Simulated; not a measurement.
**Single-point calculation of PtS$_{2}$**

- system: PtS$_{2}$ (slab, 12 atoms in the cell)
- method: DFT, PBEsol, plane waves, PAW, no spin polarisation

The structure derives from an entry of the Crystallography Open Database. Figures and captions count atoms from 1; the log counts them from 0 in places.

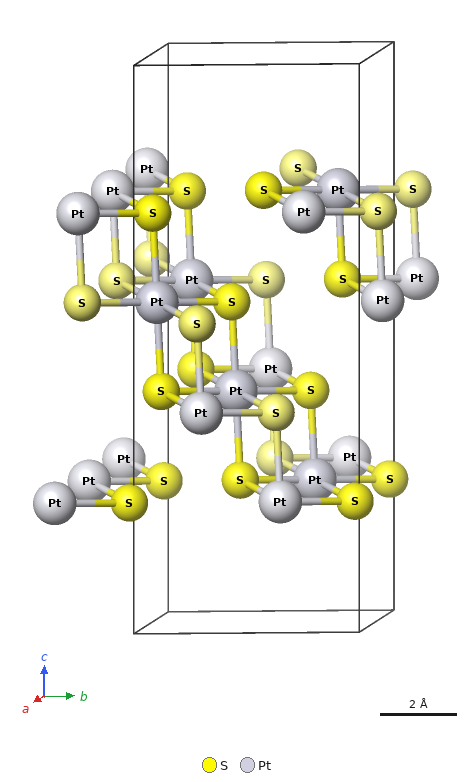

**Figure 1.** The structure (ball-and-stick view of the cell of the calculation, with the vacuum cut short, seen slightly off an axis; neighbours outside the cell are drawn fainter).

## The input
```yaml
crystal:
  lattice:
    - [3.5713268686, 0.0, 0.0]
    - [-1.7856634343, 5.6835056484, 0.0]
    - [0.0, 0.0, 23.2119831312]
  atoms:
    - { symbol: S, position: [0.9896050411, 0.9792100822, 0.3231089717] }
    - { symbol: Pt, position: [0.351933136, 0.7038662721, 0.3323188193] }
    - { symbol: S, position: [0.714261231, 0.428522462, 0.341528667] }
    - { symbol: S, position: [0.3415381771, 0.6830763543, 0.4348964254] }
    - { symbol: Pt, position: [0.7038662721, 0.4077325441, 0.4441062731] }
    - { symbol: S, position: [0.066194367, 0.132388734, 0.4533161208] }
    - { symbol: S, position: [0.6934713132, 0.3869426263, 0.5466838792] }
    - { symbol: Pt, position: [0.0557994081, 0.1115988162, 0.5558937269] }
    - { symbol: S, position: [0.4181275031, 0.8362550061, 0.5651035746] }
    - { symbol: S, position: [0.0454044492, 0.0908088984, 0.658471333] }
    - { symbol: Pt, position: [0.4077325441, 0.8154650883, 0.6676811807] }
    - { symbol: S, position: [0.7700606391, 0.5401212782, 0.6768910283] }
basis:
  ecutwfc: 420
  ecutrho_ratio: 6
kpoints:
  mp_grid: { grid: [10, 6, 1] }
hamiltonian:
  xc: pbesol
scf:
  occupations: { method: gaussian, width: 0.05 }
output:
  forces: true
  eigenvalues: true
efield:
  axis: 3
  dipole_correction: true
  ramp_width: 0.04
```

Run as:
```bash
dft run input.yaml --threads 2 --pin off --max-ram 5632MiB --backend cpu --events-out ev --progress --plain --runs-dir out
```

## The program's output
```
Warning: crystal.symmetry: narrowed to the stabiliser of the k-point mesh — unitary ops 2 → 1; excluded 1 operation that carries a point of the 10×6×1 mesh (shift [0, 0, 0]) off the mesh (the run samples exactly the mesh kpoints.mp_grid names, as under crystal.symmetry.detect: false, and its converged state has the mesh's symmetry, not the crystal's; ε∞, the Born charges and the force constants of a linear response (`dielectric:` by the response, `phonons.method: dfpt`) are averaged over those of the crystal's operations that the state keeps within a tolerance, where `mesh_tensors`, `unaveraged_element` or `gamma_mean_max_change_ev_ang2` stands beside them; a row that `dielectric.field_direction` solves alone is averaged likewise, with nothing beside; a Γ-centred mesh of equal divisions is mapped onto itself by every operation and keeps the whole group, as does a half-shifted one under kpoints.further_shifts: images)
Engine: dft, aarch64-unknown-linux-gnu
Pseudopotentials: kind: paw
Pseudopotential: S, paw, valence charge 6, recommended cutoff 420 eV (normal), S.paw
Pseudopotential: Pt, paw, valence charge 18, recommended cutoff 420 eV (normal), Pt.paw
Functional definition: PBEsol
  exchange = pbesol_x
  correlation = pbesol_c
Crystal: 12 atoms, lattice volume = 471.149 Å³
Basis set: ecut = 420 eV, 9111 PW (Γ), exchange–correlation on 60×100×384 points (8 copies of the dense FFT grid, shifted against one another)
Bands: 72, of which v1, the nominal top of the filled ones, is band 60 counted from 1 (59 counted from 0)
Symmetry: 1 space group operations
k-points: 32 of 60 (time reversal used)
Non-local potential: S, projectors of the file, l = 0: 2, l = 1: 2, l = 2: 2
Non-local potential: Pt, projectors of the file, l = 0: 3, l = 1: 2, l = 2: 2, l = 3: 1
PAW form: soft (Blöchl's): semilocal exchange-correlation on the pseudo side does not see the compensation charge
PAW frozen core: S, regenerated for the run's functional, and the local potential with it (the file was generated under x = pbe(κ = 0.804, μ = 0.2195149727645171), c = pbe(β = 0.06672455060314922))
PAW frozen core: Pt, regenerated for the run's functional, and the local potential with it (the file was generated under x = pbe(κ = 0.804, μ = 0.2195149727645171), c = pbe(β = 0.06672455060314922))
PAW one-centre angular grid: S, 110 points (default); XC on 64 Gauss nodes
PAW one-centre angular grid: Pt, 590 points (default); XC on 64 Gauss nodes
Initial density: superposition of atomic densities (neutral atoms: chi_scale 0, normalization atom), corrected by the library's trained network
Initial wavefunctions: pseudopotential atomic-orbital guess
Functional: x = pbesol(κ = 0.804, μ = 0.12345679012345678), c = pbesol(β = 0.046)
SCF iter   1: F=—  HF=-56616.755697 eV  |F-HF|=—  |Δ(HF+E_count)|=         —  Δρ=5.90e-3  dr2=5.64e-1  ethr=1.77e-3  p=-0.000 e·Å  D=-3.91e-12 V/Å  ΔV_dip=0.00 eV  dr2_dipole=1.04e-6  V_vac-E_F(+/−)=5.68/5.68 eV  ⟨swp⟩=9.1  Hψ=11024  notcnv=0  defer=33
efield: sawtooth ramp at fractional position 0.9800 (placed from the atoms, in the widest stretch of the axis that holds none; the zero of the levels goes with the place), width 0.0400; the density the first Hamiltonian is built on has a dipole p = -0.000 e·Å; the dipole correction subtracts the counter field D = -3.91e-12 V/Å, which shifts the + side's vacuum level by +0.00 eV against the − side's; the planar-averaged density in the ramp window peaks in size at 2.0e-5 e/Å³
preconditioner: auto → LDOS  [metal: Δε(μ)=0.010 eV  Ē_g=8.190 eV  σ=0.050 eV  W_gap=0.12  n_scr=78 (ndim 8)  ℏωp=16.0 eV  f_vac=0.509  D(μ)=8.87/eV (n_scr^D=38)  β→1.0]
SCF iter   2: F=—  HF=-56616.709620 eV  |F-HF|=—  |Δ(HF+E_count)|=   4.61e-2  Δρ=3.07e-3  dr2=7.32e-2  ethr=4.70e-4  p=-0.000 e·Å  D=-2.64e-5 V/Å  ΔV_dip=0.00 eV  dr2_dipole=9.44e-7  V_vac-E_F(+/−)=5.71/5.71 eV  ⟨swp⟩=2.7  Hψ=3978  notcnv=0  defer=128
SCF iter   3: F=—  HF=-56616.703560 eV  |F-HF|=—  |Δ(HF+E_count)|=   6.06e-3  Δρ=1.81e-3  dr2=5.31e-2  ethr=6.10e-5  p=0.000 e·Å  D=6.63e-6 V/Å  ΔV_dip=-0.00 eV  dr2_dipole=1.03e-9  V_vac-E_F(+/−)=5.71/5.71 eV  ⟨swp⟩=2.0  Hψ=3817  notcnv=0  defer=128
SCF iter   4: F=—  HF=-56616.694752 eV  |F-HF|=—  |Δ(HF+E_count)|=   8.81e-3  Δρ=5.83e-4  dr2=3.84e-3  ethr=4.42e-5  p=-0.000 e·Å  D=-2.43e-6 V/Å  ΔV_dip=0.00 eV  dr2_dipole=1.78e-9  V_vac-E_F(+/−)=5.72/5.72 eV  ⟨swp⟩=2.0  Hψ=3545  notcnv=0  defer=128
SCF iter   5: F=—  HF=-56616.694064 eV  |F-HF|=—  |Δ(HF+E_count)|=   6.89e-4  Δρ=2.21e-4  dr2=4.37e-4  ethr=3.20e-6  p=-0.000 e·Å  D=-3.14e-7 V/Å  ΔV_dip=0.00 eV  dr2_dipole=6.75e-12  V_vac-E_F(+/−)=5.71/5.71 eV  ⟨swp⟩=2.0  Hψ=3541  notcnv=0  defer=128
SCF iter   6: F=—  HF=-56616.694012 eV  |F-HF|=—  |Δ(HF+E_count)|=   5.17e-5  Δρ=7.28e-5  dr2=6.53e-5  ethr=3.64e-7  p=-0.000 e·Å  D=-5.08e-7 V/Å  ΔV_dip=0.00 eV  dr2_dipole=1.51e-10  V_vac-E_F(+/−)=5.71/5.71 eV  ⟨swp⟩=2.0  Hψ=3351  notcnv=0  defer=128
SCF iter   7: F=—  HF=-56616.693955 eV  |F-HF|=—  |Δ(HF+E_count)|=   5.67e-5  Δρ=3.05e-5  dr2=6.75e-6  ethr=5.44e-8  p=-0.000 e·Å  D=-1.80e-7 V/Å  ΔV_dip=0.00 eV  dr2_dipole=6.07e-11  V_vac-E_F(+/−)=5.71/5.71 eV  ⟨swp⟩=2.0  Hψ=3407  notcnv=0  defer=128
SCF iter   8: F=—  HF=-56616.693956 eV  |F-HF|=—  |Δ(HF+E_count)|=   1.05e-6  Δρ=1.12e-5  dr2=8.93e-7  ethr=5.62e-9  p=-0.000 e·Å  D=-9.43e-8 V/Å  ΔV_dip=0.00 eV  dr2_dipole=8.13e-12  V_vac-E_F(+/−)=5.71/5.71 eV  ⟨swp⟩=2.0  Hψ=3504  notcnv=0  defer=128
SCF iter   9: F=—  HF=-56616.693957 eV  |F-HF|=—  |Δ(HF+E_count)|=   3.37e-7  Δρ=3.82e-6  dr2=1.17e-7  ethr=7.44e-10  p=-0.000 e·Å  D=-3.64e-8 V/Å  ΔV_dip=0.00 eV  dr2_dipole=4.29e-12  V_vac-E_F(+/−)=5.71/5.71 eV  ⟨swp⟩=2.0  Hψ=3423  notcnv=0  defer=128
SCF iter  10: F=-56616.693957 eV  HF=-56616.693957 eV  |F-HF|=3.32e-9  |Δ(HF+E_count)|=   1.04e-7  Δρ=1.46e-6  dr2=2.26e-8  ethr=8.33e-11  p=-0.000 e·Å  D=-9.99e-9 V/Å  ΔV_dip=0.00 eV  dr2_dipole=1.46e-14  V_vac-E_F(+/−)=5.71/5.71 eV  ⟨swp⟩=13.5  Hψ=9649  notcnv=0
SCF 1 converged in 10 iterations: F = -56616.693957 eV  dr2 = 2.26e-8
  greatest PAW one-centre occupation: 1.000 electrons in one spin orbital (limit 2), on the Pt atom at site 7 (counted from 0), in its partial waves of l = 0
```

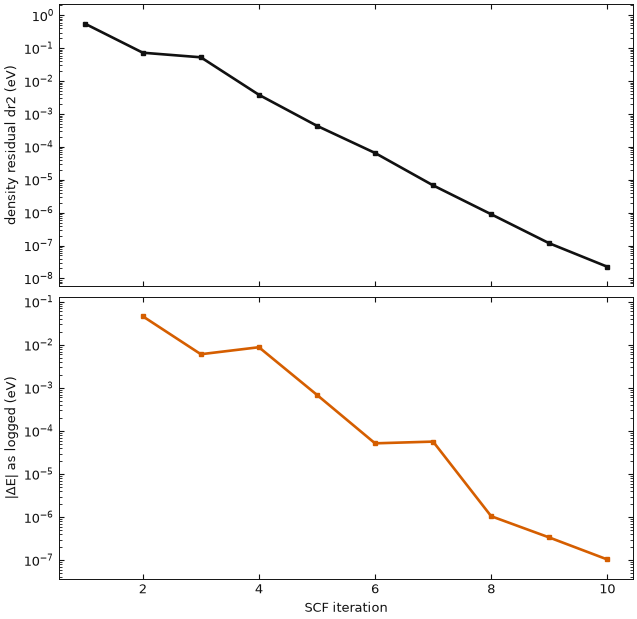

**Figure 2.** Convergence of the self-consistent field: density residual dr2 and size of the energy change against the SCF iteration. The residual falls at every step.

```
SCF converged after 10 iterations
Free energy (F): -56616.693957 eV
Harris-Foulkes:  -56616.693957 eV  (|F-HF|=3.32e-9)
Internal energy: -56616.685644 eV  (E = F + TS)
E sigma→0 (E₀):  -56616.689801 eV
Entropy (-TS):   -0.008313 eV (-0.693 meV/atom)
Fermi energy:    1.961415 eV
Dipole field:    D = -0.000000 V/Å  (p = -0.000000 e·Å, saw-weighted, corrected)
Work function:   Φ+ = 5.7095 eV   Φ− = 5.7095 eV
Levels:          The Fermi level and band energies are counted from a zero that moves with the ramp; work functions are not
--- Per-component energies (eV) ---
  E_band       = -2319.385124
  E_kinetic    = 3391.406819
  E_local      = -89945.730359  (includes V_loc(G=0)·N_el)
  E_nonlocal   = 1037.960590
  E_hartree    = 43150.168930
  E_xc         = -1804.169425
  E_vxc        = -1900.561560  (∫ρ·V_xc dr)
  E_paw        = -41936.735599  (= ΣΔE_a)
  E_vpaw       = -1202.790078  (= ΣTr[D̂ρ^β])
  E_aug_tail   = 0.000315  (compensation charges beyond the density's cutoff)
  E_efield     = 0.000000  (sawtooth field / dipole correction)
  E_vefield    = 0.000000  (∫n·V_field dr)
  E_ewald      = 29488.769565
  E_core_change = 1.643519  (= ΣΔE_core)
  E_smearing   = -0.008313  (= −TS)
  E_closure    = 0.000000  (closes the sum)
  Σ components = -56616.693957   (vs F -56616.693957, Δ=0.00e0)
--- Forces (eV/Å), atoms counted from 1 ---
  atom   1  S     -0.00170617    -1.15932025    -0.26750494
  atom   2  Pt     0.00127791     0.97982850     1.18034182
  atom   3  S     -0.00010330     0.16135972    -0.64404459
  atom   4  S      0.00026882    -0.13538925    -0.10220386
  atom   5  Pt     0.00143121     0.11018846     0.03671232
  atom   6  S     -0.00199865     0.01419792    -0.12240911
  atom   7  S      0.00199864    -0.01419821     0.12240923
  atom   8  Pt    -0.00143119    -0.11018902    -0.03671279
  atom   9  S     -0.00026879     0.13538958     0.10220431
  atom  10  S      0.00010318    -0.16135982     0.64404452
  atom  11  Pt    -0.00127781    -0.97982828    -1.18034236
  atom  12  S      0.00170636     1.15932011     0.26750487
  max |Σ_I F_I| component: 6.00e-7 eV/Å
--- Band table (eV; the first three rows and the last of 32) ---
  k-point 0: bands = ["-97.6145", "-97.6143", "-96.8503", "-96.8503", "-51.8362", "-51.8336", "-51.8250", "-51.8148", "-51.6956", "-51.6944", "-51.1123", "-51.1122", "-51.0737", "-51.0737", "-50.8800", "-50.8800", "-13.4168", "-12.6829", "-11.7614", "-11.5740", "-11.1366", "-10.7424", "-9.8665", "-9.8011", "-5.5541", "-5.1538", "-4.7516", "-4.6575", "-4.5663", "-4.4628", "-4.3218", "-3.9335", "-3.7822", "-3.7496", "-3.6426", "-3.0130", "-2.5188", "-2.0864", "-2.0574", "-1.9049", "-1.7829", "-1.3550", "-1.3401", "-1.3271", "-1.0106", "-0.9411", "-0.7252", "-0.4191", "-0.1504", "-0.0567", "0.1146", "0.5049", "0.9638", "0.9697", "1.0028", "1.0490", "1.5452", "1.8306", "2.1580", "2.1793", "2.3555", "2.9166", "3.2196", "3.3124", "3.3353", "3.4396", "3.9646", "4.0555", "6.2001", "6.4500", "6.8476", "6.8573"]
  k-point 1: bands = ["-97.6145", "-97.6143", "-96.8503", "-96.8503", "-51.8362", "-51.8336", "-51.8250", "-51.8148", "-51.6956", "-51.6944", "-51.1123", "-51.1123", "-51.0737", "-51.0737", "-50.8801", "-50.8801", "-13.3351", "-12.6266", "-11.7401", "-11.5115", "-11.2809", "-10.8367", "-10.0051", "-9.9255", "-5.4129", "-4.9623", "-4.7346", "-4.6433", "-4.4276", "-4.2846", "-4.2574", "-3.8471", "-3.7509", "-3.7188", "-3.4998", "-3.0878", "-2.4918", "-2.1226", "-2.0253", "-1.9426", "-1.8062", "-1.4261", "-1.3756", "-1.3107", "-0.9819", "-0.9476", "-0.7181", "-0.4119", "-0.2591", "-0.1369", "0.1097", "0.3785", "0.6102", "0.8005", "0.8337", "0.9345", "1.2443", "1.3493", "1.9376", "2.0984", "2.3013", "3.0098", "3.3663", "3.4065", "3.6584", "3.6613", "4.2558", "4.3396", "6.3792", "6.6687", "6.8993", "7.0701"]
  k-point 2: bands = ["-97.6145", "-97.6143", "-96.8503", "-96.8503", "-51.8362", "-51.8336", "-51.8250", "-51.8148", "-51.6956", "-51.6944", "-51.1123", "-51.1123", "-51.0737", "-51.0737", "-50.8801", "-50.8801", "-13.1123", "-12.5322", "-11.8458", "-11.3801", "-11.3327", "-11.0686", "-10.2806", "-10.2328", "-5.1303", "-4.7849", "-4.6994", "-4.3935", "-4.3525", "-4.0379", "-3.8157", "-3.6812", "-3.6528", "-3.5810", "-3.2016", "-3.0370", "-2.5098", "-2.2068", "-2.0323", "-2.0288", "-1.8603", "-1.5799", "-1.4547", "-1.3163", "-0.9606", "-0.8831", "-0.6686", "-0.4141", "-0.4023", "-0.3080", "-0.0855", "0.0215", "0.1751", "0.4201", "0.5382", "0.6144", "0.6333", "0.7058", "1.4934", "1.9210", "2.2659", "3.1689", "3.5753", "3.8450", "3.8943", "4.1843", "4.8051", "4.8780", "6.7321", "7.0882", "7.2612", "7.5192"]
  k-point 31: bands = ["-97.6142", "-97.6142", "-96.8501", "-96.8501", "-51.8494", "-51.8494", "-51.8182", "-51.8182", "-51.6938", "-51.6937", "-51.1264", "-51.1264", "-51.0723", "-51.0723", "-50.8789", "-50.8789", "-11.8060", "-11.5821", "-11.5359", "-11.4843", "-11.0098", "-10.9942", "-10.0563", "-10.0507", "-5.4906", "-5.3105", "-4.7045", "-4.6581", "-4.0797", "-3.9874", "-3.8951", "-3.8280", "-3.4385", "-3.3844", "-3.0897", "-2.8136", "-2.8059", "-2.4457", "-2.1429", "-2.1312", "-1.8177", "-1.7360", "-1.3867", "-1.3500", "-1.3011", "-1.2751", "-1.1413", "-1.0141", "-0.8685", "-0.7757", "-0.6757", "-0.5559", "-0.5376", "-0.3359", "-0.1619", "0.0313", "0.2072", "0.5547", "1.6035", "1.7790", "2.0273", "2.6149", "3.0199", "3.1779", "4.0463", "4.0755", "4.1619", "4.1833", "6.7868", "6.9587", "7.4096", "7.5029"]
```

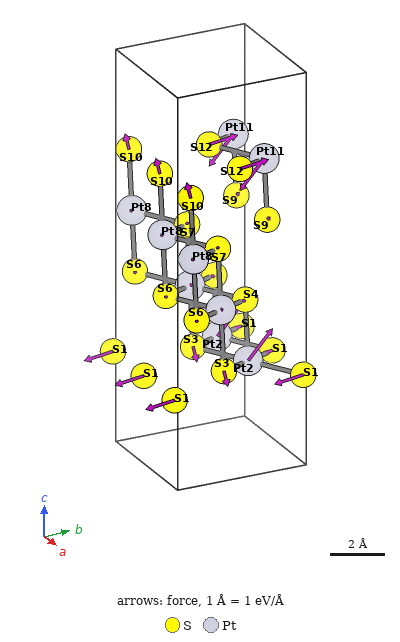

**Figure 3.** Forces on the atoms as pink arrows (ball-and-stick view of the 2 × 1 repeat of the cell, with the vacuum cut short, seen slightly off an axis; atoms are numbered from 1 in the order of the input). The largest act on Pt2, Pt11 (1.53 eV/Å); S1, S12 (1.19 eV/Å); S3, S10 (0.66 eV/Å). The geometry is not a stationary point of this energy.

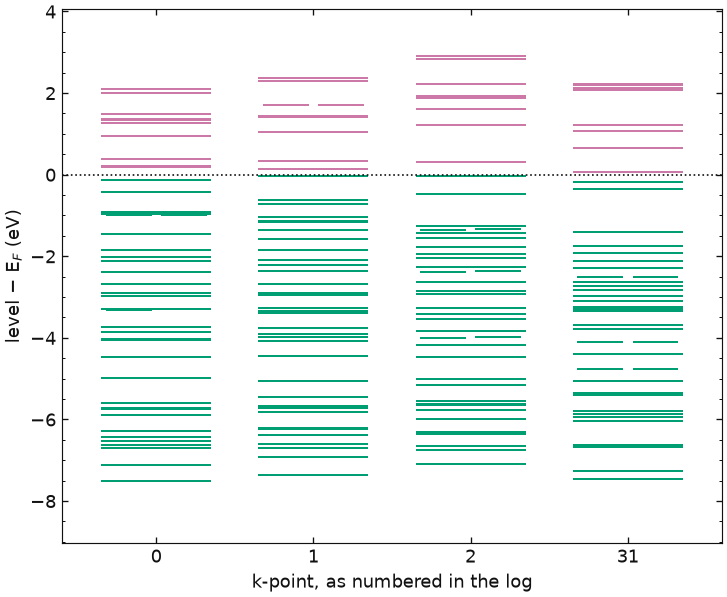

**Figure 4.** Kohn–Sham levels near the Fermi level (dotted) at the few k-points that the log prints; levels within 0.02 eV of each other stand side by side. The system is metallic on the full mesh.

## Summary

- outcome: converged
- electrons treated: 120
- free energy: −56616.6940 eV
- Fermi energy: 1.961 eV
- gap on the k-point mesh: none (metallic)
- largest force (length of the vector): 1.534 eV/Å
- hardware: 2 threads of Arm Neoverse V2, 24 GiB of memory available, shared host
- wall time: 46 s (CPU time 91 s)
- peak memory: 1.2 GiB

## Notes

Settings chosen away from the usual ones: basis.ecutrho_ratio set to 6. Warnings of the run: the k-point mesh lowers the symmetry that the run can use. Spin–orbit coupling is left out, which matters for Pt.
